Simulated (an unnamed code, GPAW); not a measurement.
## Polarisability and absorbance of two-dimensional MgBr2 (model structure)

Wanted: the polarisability per area and the absorbance of a MgBr2 (model structure) sheet. The cell was made here by substitution or stacking, whether or not such a phase is known. The cell is first relaxed with the unnamed code.

Program: GPAW 26.7.0. Level of theory: DFT, RPBE, plane-wave PAW (GPAW data sets), scalar-relativistic, RPA, optical limit. Results are calculated unless marked as measured.

### Step 1. Starting point

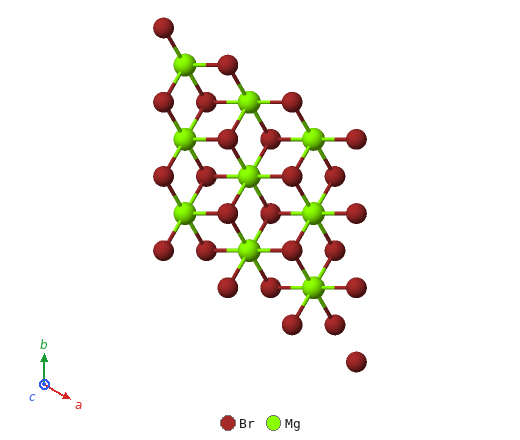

Start, viewed from above; bromine red, magnesium green. 3×3×1 cells are drawn. Bonds to atoms that aren't drawn are left out. Some periodic images of atoms are drawn too.

The cell holds 3 atoms: 2 Br and 1 Mg. Its edges and angles: a = 3.802 Å, b = 3.802 Å, c = 30.118 Å, α = 90.0°, β = 90.0°, γ = 120.0°. All I replaced by Br in a single layer of MgI2. Vacuum lies along c. The height across the vacuum is the one that the program set for its solve, not the one typed.

### Step 2. Relaxation

The structure was built or cut out here, so it is relaxed before any spectrum is computed.

This step: DFT, RPBE, plane-wave PAW, default files, scalar-relativistic, relaxation (unnamed code).

File input.yaml:

```yaml
crystal:
  lattice:
    - [3.80208115, 0.0, 0.0]
    - [-1.90104057, 3.29269886, 0.0]
    - [0.0, 0.0, 19.44]
  atoms:
    - { symbol: Br, position: [0.0, 0.0, 0.58125559] }
    - { symbol: Br, position: [0.66666667, 0.33333333, 0.41874441] }
    - { symbol: Mg, position: [0.33333333, 0.66666667, 0.5] }
  periodic: [true, true, false]
kpoints:
  mp_grid: { grid: [7, 7, 1] }
scf:
  occupations: { method: fermi_dirac, width: 0.05 }
hamiltonian:
  xc: rpbe
output:
  forces: true
  stress: true
relax:
  f_tol: 0.02
  max_steps: 50
  cell: {}
```

The run is started by

```
> dft run input.yaml --threads 1 --pin off --max-ram 4096MiB --backend cpu --events-out ev --progress --plain --runs-dir out
```

Numbers of over 12 decimals in the logs are rounded to 6 here.

Output:

```text
Warning: crystal.periodic: the lattice vector that does not repeat stood 0.000° off the slab's normal, 19.440 Å along it as the deck builds it. The run solves the slab on a vector along the normal, 30.118 Å long, with every atom where it was (on the deck's vector they left 16.28 Å outside them, and the widest stretch free of ions among them is 1.58 Å). A fractional position that the run reports is one of the run's ce [...]
crystal.periodic: the lattice vector that does not repeat stood 0.000° off the slab's normal, 19.440 Å along it as the deck builds it. The run solves the slab on a vector along the normal, 30.118 Å long, with every atom where it was (on the deck's vector they left 16.28 Å outside them, and the widest stretch free of ions among them is 1.58 Å). A fractional position that the run reports is one of the run's cell, which [...]
Engine: dft, aarch64-unknown-linux-gnu
Pseudopotentials: kind: paw
Pseudopotential: Br, paw, valence charge 7, recommended cutoff 420 eV (normal), Br.paw
Pseudopotential: Mg, paw, valence charge 10, recommended cutoff 420 eV (normal), Mg.paw
Functional definition: RPBE
  parameter kappa = 0.804
  parameter beta = 0.066725
  exchange = rpbe_x(kappa = kappa, mu = beta*pi^2/3)
  correlation = pbe_c(beta = beta)
Crystal: 3 atoms, lattice volume = 377.056 Å³
Basis set: ecut = 420 eV, 7385 PW (Γ), exchange–correlation on 54×54×432 points (8 copies of the dense FFT grid, shifted against one another)
Bands: 16, of which v1, the nominal top of the filled ones, is band 12 counted from 1 (11 counted from 0)
Symmetry: 12 space group operations
Space group: P-3m1 (ITA 164), of the structure as read, at distance tolerance 7.2e-5 Å
k-points: 8 of 49
Non-local potential: Br, projectors of the file, l = 0: 2, l = 1: 2, l = 2: 2
Non-local potential: Mg, projectors of the file, l = 0: 3, l = 1: 2, l = 2: 1
PAW form: soft (Blöchl's): semilocal exchange-correlation on the pseudo side does not see the compensation charge
PAW frozen core: Br, regenerated for the run's functional, and the local potential with it (the file was generated under x = pbe(κ = 0.804, μ = 0.219515), c = pbe(β = 0.066725))
PAW frozen core: Mg, regenerated for the run's functional, and the local potential with it (the file was generated under x = pbe(κ = 0.804, μ = 0.219515), c = pbe(β = 0.066725))
PAW one-centre angular grid: Br, 110 points (default); XC on 64 Gauss nodes
PAW one-centre angular grid: Mg, 110 points (default); XC on 64 Gauss nodes
Initial density: superposition of atomic densities (neutral atoms: chi_scale 0, normalization atom), corrected by the library's trained network
Initial wavefunctions: pseudopotential atomic-orbital guess
Functional: x = rpbe, c = pbe(β = 0.066725)
SCF iter   1: F=—  HF=-7510.043834 eV  |F-HF|=—  |Δ(HF+E_count)|=         —  Δρ=9.55e-4  dr2=4.27e-3  ethr=1.77e-3  ⟨swp⟩=15.5  Hψ=1268  notcnv=0
preconditioner: auto → none  [insulator: Δε(μ)=4.824 eV  Ē_g=11.555 eV  σ=0.050 eV  W_gap=1.00  n_scr=16 (ndim 8)  ℏωp=7.6 eV  f_vac=0.764  D(μ)=0.00/eV (n_scr^D=0)  ε∞_Penn≈1.4]
SCF iter   2: F=—  HF=-7510.045225 eV  |F-HF|=—  |Δ(HF+E_count)|=   1.39e-3  Δρ=5.25e-4  dr2=2.00e-3  ethr=1.78e-5  ⟨swp⟩=3.4  Hψ=408  notcnv=0
SCF iter   3: F=—  HF=-7510.044899 eV  |F-HF|=—  |Δ(HF+E_count)|=   3.27e-4  Δρ=2.77e-4  dr2=1.76e-4  ethr=8.32e-6  ⟨swp⟩=2.1  Hψ=194  notcnv=0
SCF iter   4: F=—  HF=-7510.045074 eV  |F-HF|=—  |Δ(HF+E_count)|=   1.76e-4  Δρ=7.24e-5  dr2=2.03e-5  ethr=7.35e-7  ⟨swp⟩=3.2  Hψ=289  notcnv=0
SCF iter   5: F=—  HF=-7510.045165 eV  |F-HF|=—  |Δ(HF+E_count)|=   9.11e-5  Δρ=1.39e-5  dr2=1.10e-6  ethr=8.46e-8  ⟨swp⟩=2.2  Hψ=215  notcnv=0
SCF iter   6: F=-7510.045166 eV  HF=-7510.045166 eV  |F-HF|=5.66e-8  |Δ(HF+E_count)|=   9.23e-7  Δρ=3.08e-6  dr2=3.26e-8  ethr=4.17e-10  ⟨swp⟩=5.1  Hψ=709  notcnv=0
SCF 1 converged in 6 iterations: F = -7510.045166 eV  dr2 = 3.26e-8
  greatest PAW one-centre occupation: 1.000 electrons in one spin orbital (limit 2), on the Mg atom at site 2 (counted from 0), in its partial waves of l = 0
relax step   1: F+E_penalty+E_count = -7510.04516608 eV  Δ(F+E_penalty+E_count) = +0.000e0 eV  max|allowed force component| = 9.953e-2 eV/Å  Δτ_max = 0.0000 Å  P = +1.632 N/m  Ω = 377.056 Å³  fix = [c, alpha, beta]  reactions: c +0.000 N/m  (6 SCF iters, dr2 threshold 1.00e-7 eV, accepted)
Crystal: 3 atoms, lattice volume = 395.744 Å³
Basis set: ecut = 420 eV, 7817 PW (Γ), exchange–correlation on 54×54×432 points (8 copies of the dense FFT grid, shifted against one another)
Initial density: handed on by an earlier stage of this run
Initial wavefunctions: those handed on with the density
iter 1 solved again at ethr=4.02e-5 eV; its pass at ethr=3.10e-3 eV (dr2=9.66e-3 eV) is discarded
SCF iter   1: F=—  HF=-7510.086077 eV  |F-HF|=—  |Δ(HF+E_count)|=         —  Δρ=1.32e-3  dr2=1.08e-2  ethr=4.02e-5  ⟨swp⟩=3.5  Hψ=1222  notcnv=0
preconditioner: auto → none  [insulator: Δε(μ)=4.905 eV  Ē_g=11.537 eV  σ=0.050 eV  W_gap=1.00  n_scr=16 (ndim 8)  ℏωp=7.5 eV  f_vac=0.771  D(μ)=0.00/eV (n_scr^D=0)  ε∞_Penn≈1.4]
SCF iter   2: F=—  HF=-7510.083905 eV  |F-HF|=—  |Δ(HF+E_count)|=   2.17e-3  Δρ=5.87e-4  dr2=1.82e-3  ethr=4.02e-5  ⟨swp⟩=2.0  Hψ=197  notcnv=0
SCF iter   3: F=—  HF=-7510.083691 eV  |F-HF|=—  |Δ(HF+E_count)|=   2.14e-4  Δρ=2.68e-4  dr2=5.26e-4  ethr=7.58e-6  ⟨swp⟩=2.8  Hψ=213  notcnv=0
SCF iter   4: F=—  HF=-7510.083644 eV  |F-HF|=—  |Δ(HF+E_count)|=   4.71e-5  Δρ=6.48e-5  dr2=9.80e-6  ethr=2.19e-6  ⟨swp⟩=2.8  Hψ=208  notcnv=0
SCF iter   5: F=—  HF=-7510.083721 eV  |F-HF|=—  |Δ(HF+E_count)|=   7.73e-5  Δρ=1.38e-5  dr2=9.66e-7  ethr=4.08e-8  ⟨swp⟩=2.8  Hψ=257  notcnv=0
SCF iter   6: F=-7510.083721 eV  HF=-7510.083721 eV  |F-HF|=8.02e-9  |Δ(HF+E_count)|=   6.14e-9  Δρ=2.30e-6  dr2=1.13e-8  ethr=1.25e-9  ⟨swp⟩=7.0  Hψ=570  notcnv=0
SCF 2 converged in 6 iterations: F = -7510.083721 eV  dr2 = 1.13e-8
relax step   2: F+E_penalty+E_count = -7510.08372102 eV  Δ(F+E_penalty+E_count) = -3.855e-2 eV  max|allowed force component| = 2.208e-1 eV/Å  Δτ_max = 0.0874 Å  P = +0.977 N/m  Ω = 395.744 Å³  energy of the carried Pulay correction = -2.079e-4 eV  fix = [c, alpha, beta]  reactions: c +0.000 N/m  (6 SCF iters, dr2 threshold 3.00e-7 eV, accepted)
Crystal: 3 atoms, lattice volume = 404.214 Å³
Basis set: ecut = 420 eV, 7961 PW (Γ), exchange–correlation on 54×54×432 points (8 copies of the dense FFT grid, shifted against one another)
iter 1 solved again at ethr=1.10e-5 eV; its pass at ethr=3.10e-3 eV (dr2=2.65e-3 eV) is discarded
SCF iter   1: F=—  HF=-7510.099055 eV  |F-HF|=—  |Δ(HF+E_count)|=         —  Δρ=4.14e-4  dr2=2.68e-3  ethr=1.10e-5  ⟨swp⟩=3.2  Hψ=1125  notcnv=0
preconditioner: auto → none  [insulator: Δε(μ)=4.824 eV  Ē_g=11.434 eV  σ=0.050 eV  W_gap=1.00  n_scr=16 (ndim 8)  ℏωp=7.4 eV  f_vac=0.769  D(μ)=0.00/eV (n_scr^D=0)  ε∞_Penn≈1.4]
SCF iter   2: F=—  HF=-7510.098447 eV  |F-HF|=—  |Δ(HF+E_count)|=   6.08e-4  Δρ=2.25e-4  dr2=6.24e-4  ethr=1.10e-5  ⟨swp⟩=2.1  Hψ=204  notcnv=0
SCF iter   3: F=—  HF=-7510.098292 eV  |F-HF|=—  |Δ(HF+E_count)|=   1.55e-4  Δρ=9.56e-5  dr2=3.57e-5  ethr=2.60e-6  ⟨swp⟩=2.6  Hψ=181  notcnv=0
SCF iter   4: F=—  HF=-7510.098362 eV  |F-HF|=—  |Δ(HF+E_count)|=   7.01e-5  Δρ=1.98e-5  dr2=2.74e-6  ethr=1.49e-7  ⟨swp⟩=3.0  Hψ=223  notcnv=0
SCF iter   5: F=-7510.098363 eV  HF=-7510.098363 eV  |F-HF|=1.07e-8  |Δ(HF+E_count)|=   1.42e-6  Δρ=3.63e-6  dr2=8.40e-8  ethr=1.25e-9  ⟨swp⟩=7.5  Hψ=618  notcnv=0
SCF 3 converged in 5 iterations: F = -7510.098363 eV  dr2 = 8.40e-8
relax step   3: F+E_penalty+E_count = -7510.09836325 eV  Δ(F+E_penalty+E_count) = -1.464e-2 eV  max|allowed force component| = 3.852e-2 eV/Å  Δτ_max = 0.0173 Å  P = +0.215 N/m  Ω = 404.214 Å³  energy of the carried Pulay correction = -2.989e-4 eV  fix = [c, alpha, beta]  reactions: c +0.000 N/m  (5 SCF iters, dr2 threshold 3.00e-7 eV, accepted)
[...]
relax step   4: F+E_penalty+E_count = -7510.09908150 eV  Δ(F+E_penalty+E_count) = -7.182e-4 eV  max|allowed force component| = 1.824e-3 eV/Å  Δτ_max = 0.0020 Å  P = +0.015 N/m  Ω = 407.025 Å³  energy of the carried Pulay correction = -3.286e-4 eV  fix = [c, alpha, beta]  reactions: c +0.000 N/m  (5 SCF iters, dr2 threshold 9.27e-8 eV, accepted)
Initial wavefunctions: pseudopotential atomic-orbital guess (no wavefunctions were taken with the density)
iter 1 solved again at ethr=4.50e-6 eV; its pass at ethr=3.10e-3 eV (dr2=1.08e-3 eV) is discarded
SCF iter   1: F=—  HF=-7510.099091 eV  |F-HF|=—  |Δ(HF+E_count)|=         —  Δρ=2.31e-5  dr2=1.28e-7  ethr=4.50e-6  ⟨swp⟩=3.9  Hψ=1618  notcnv=0
eigensolver tolerance schedule: the retry pair's looser diagonalisation over-reported the residual by 8439.00 of it (diagonalisation noise at an unbounded share of the residual, at the tolerance the schedule requests for it); recorded, not acted on — ethr = c·dr2/N_el stays at c = 1.0e-1
preconditioner: auto → none  [insulator: Δε(μ)=4.785 eV  Ē_g=11.405 eV  σ=0.050 eV  W_gap=1.00  n_scr=16 (ndim 8)  ℏωp=7.4 eV  f_vac=0.769  D(μ)=0.00/eV (n_scr^D=0)  ε∞_Penn≈1.4]
SCF iter   2: F=—  HF=-7510.099252 eV  |F-HF|=—  |Δ(HF+E_count)|=   1.60e-4  Δρ=1.16e-5  dr2=2.99e-8  ethr=5.33e-10  ⟨swp⟩=5.4  Hψ=432  notcnv=0
SCF iter   3: F=—  HF=-7510.099304 eV  |F-HF|=—  |Δ(HF+E_count)|=   5.26e-5  Δρ=1.42e-6  dr2=1.08e-9  ethr=1.24e-10  ⟨swp⟩=3.2  Hψ=285  notcnv=0
SCF iter   4: F=—  HF=-7510.099306 eV  |F-HF|=—  |Δ(HF+E_count)|=   2.18e-6  Δρ=2.94e-7  dr2=1.62e-10  ethr=4.51e-12  ⟨swp⟩=2.9  Hψ=258  notcnv=0
SCF iter   5: F=—  HF=-7510.099306 eV  |F-HF|=—  |Δ(HF+E_count)|=   1.49e-7  Δρ=1.25e-7  dr2=9.80e-11  ethr=1.00e-12  ⟨swp⟩=3.0  Hψ=218  notcnv=0
SCF iter   6: F=-7510.099306 eV  HF=-7510.099306 eV  |F-HF|=5.60e-9  |Δ(HF+E_count)|=   1.36e-9  Δρ=4.89e-8  dr2=2.91e-12  ethr=1.00e-12  ⟨swp⟩=7.0  Hψ=768  notcnv=0
SCF 5 converged in 6 iterations: F = -7510.099306 eV  dr2 = 2.91e-12
relax step   5: F+E_penalty+E_count = -7510.09930646 eV  Δ(F+E_penalty+E_count) = -2.250e-4 eV  max|allowed force component| = 1.712e-3 eV/Å  Δτ_max = 0.0000 Å  P = +0.012 N/m  Ω = 407.025 Å³  fix = [c, alpha, beta]  reactions: c +0.000 N/m  stress off target by 1.22e-2 N/m on what of the cell is left free  SCF on the basis re-selected at this cell (its energy is not comparable with the rows above)  (6 SCF iters)
basis re-selected at this cell: Δ(F+E_penalty+E_count) = -2.250e-4 eV, ΔP = -0.003 N/m vs the last step (what re-selecting the basis moved, of the pressure what is left beyond the Pulay correction that the steps carried, after the strain that the cell walked since its last selection, with what the two solves' SCF thresholds leave and, on support functions, any second-order correction that the steps lacked; it is no m [...]
SCF converged after 6 iterations
Free energy (F): -7510.099306 eV
Harris-Foulkes:  -7510.099306 eV  (|F-HF|=5.60e-9)
Internal energy: -7510.099306 eV  (E = F + TS)
E sigma→0 (E₀):  -7510.099306 eV
Fermi energy:    -5.001225 eV
--- Per-component energies (eV) ---
  E_band       = -639.300622
  E_kinetic    = 342.381613
  E_local      = -25539.246695  (includes V_loc(G=0)·N_el)
  E_nonlocal   = 234.637533
  E_hartree    = 12309.175706
  E_xc         = -559.430536
  E_vxc        = -244.083994  (∫ρ·V_xc dr)
  E_paw        = -4800.195735  (= ΣΔE_a)
  E_vpaw       = -51.340428  (= ΣTr[D̂ρ^β])
  E_aug_tail   = -0.000009  (compensation charges beyond the density's cutoff)
  E_ewald      = 10502.723346
  E_core_change = -0.144528  (= ΣΔE_core)
  E_smearing   = -0.000000  (= −TS)
  E_closure    = 0.000000  (closes the sum)
  Σ components = -7510.099306   (vs F -7510.099306, Δ=0.00e0)
--- Forces (eV/Å), atoms counted from 1 ---
  atom   1  Br    -0.00000000     0.00000000     0.00171225
  atom   2  Br     0.00000000    -0.00000000    -0.00171225
  atom   3  Mg     0.00000000     0.00000000     0.00000000
  max |Σ_I F_I| component: 1.85e-17 eV/Å
--- 2D stress c σ (N/m, compression-positive) ---
        0.012153      -0.000000      -0.000000
        0.000000       0.012153       0.000000
       -0.000000       0.000000       0.000000
  P = ½ c Tr σ = 0.0122 N/m
--- Relaxed structure (4 steps of the walk, 4 accepted, 1 SCFs on fresh bases) ---
  F+E_penalty+E_count = -7510.09930646 eV   max|allowed force component| = 1.712e-3 eV/Å   (the final SCF, on the basis selected at the relaxed cell)
  cell:  # Å, volume = 407.0255 Å³
    - [3.950293, -2.999281836929422e-9, 0]
    - [-1.975146, 3.421054, 0]
    - [0, 0, 30.118435]
  atoms:
    - { symbol: Br, position: [-1.5316744022828695e-18, -7.658372006378696e-19, 0.372910] }
    - { symbol: Br, position: [0.666667, 0.333333, 0.272542] }
    - { symbol: Mg, position: [0.333333, 0.666667, 0.322726] }
```

Wall time 15 s (1 thread of Arm Neoverse V1, shared host); peak memory 0.45 GiB.

With the open boundary the program solves in a cell lengthened to 30.1 Å along the normal; volumes below are of that cell.

Step by step:

| step | energy less that of the first step (eV) | largest force component (eV/Å) | volume (Å³) |
| --- | --- | --- | --- |
| 1 | 0.0000 | 0.0995 | 377.06 |
| 2 | -0.0386 | 0.2208 | 395.74 |
| 3 | -0.0532 | 0.0385 | 404.21 |
| 4 | -0.0539 | 0.0018 | 407.03 |
| 5* | -0.0541 | 0.0017 | 407.03 |

Relaxation steps marked * repeat the geometry before them on a plane-wave basis chosen anew for their cell, so energy and pressure can jump there.

Forces are held to the 12 operations that the run works with; a distortion that breaks them can't arise in this run.

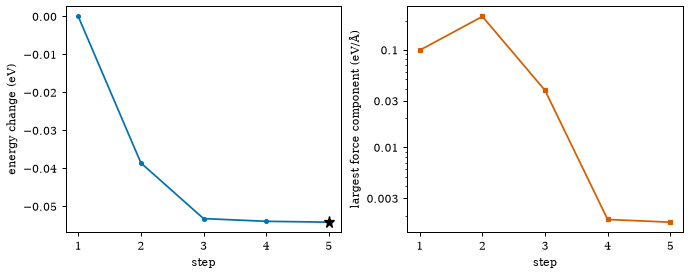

Energy and largest force along the relaxation. Stars mark steps on a basis chosen anew.

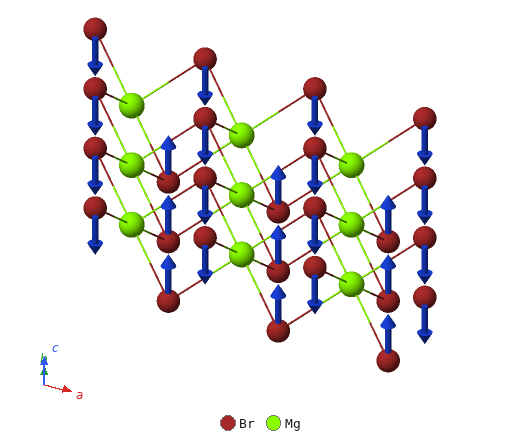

Displacements in the relaxation, exaggerated, measured against the changing cell; the longest in the cell stands for 0.07 Å. Bonds to atoms that aren't drawn are left out. 3×3×1 cells are drawn. Some periodic images of atoms are drawn too.

| cell as run | before | after | change |
| --- | --- | --- | --- |
| a (Å) | 3.802 | 3.950 | +3.9 % |
| b (Å) | 3.802 | 3.950 | +3.9 % |

The atoms that moved most (Å, along periodic axes as changes of fractional coordinates times the final cell, across vacuum about the mean position):

| atom | dx | dy | dz | length |
| --- | --- | --- | --- | --- |
| Br2 | 0.000 | 0.000 | 0.068 | 0.068 |
| Br1 | 0.000 | 0.000 | -0.068 | 0.068 |

Final coordinates:

```cif
data_structure
_symmetry_space_group_name_H-M 'P 1'
_symmetry_Int_Tables_number 1
_cell_length_a 3.9503
_cell_length_b 3.9503
_cell_length_c 30.1184
_cell_angle_alpha 90.000
_cell_angle_beta 90.000
_cell_angle_gamma 120.000
_cell_volume 407.03
loop_
_atom_site_label
_atom_site_type_symbol
_atom_site_fract_x
_atom_site_fract_y
_atom_site_fract_z
_atom_site_occupancy
Br1 Br 0.00000 0.00000 0.37291 1
Br2 Br 0.66667 0.33333 0.27254 1
Mg3 Mg 0.33333 0.66667 0.32273 1
```

The relaxation ends with a largest force component of 0.0017 eV/Å.

[end of part 1 of 2]

[Machine, clock and banner lines and Python warnings are left out of the logs.]

[Logs are printed without paths, hosts, clocks, repeated set-up lines and the standing remarks that a program may print on its own settings, such as how far it seeks lower states.]

[Hosts, paths, dates, database ids (printed as entryN), source tags and the programs' standing remarks are cut or masked in the printed files.]
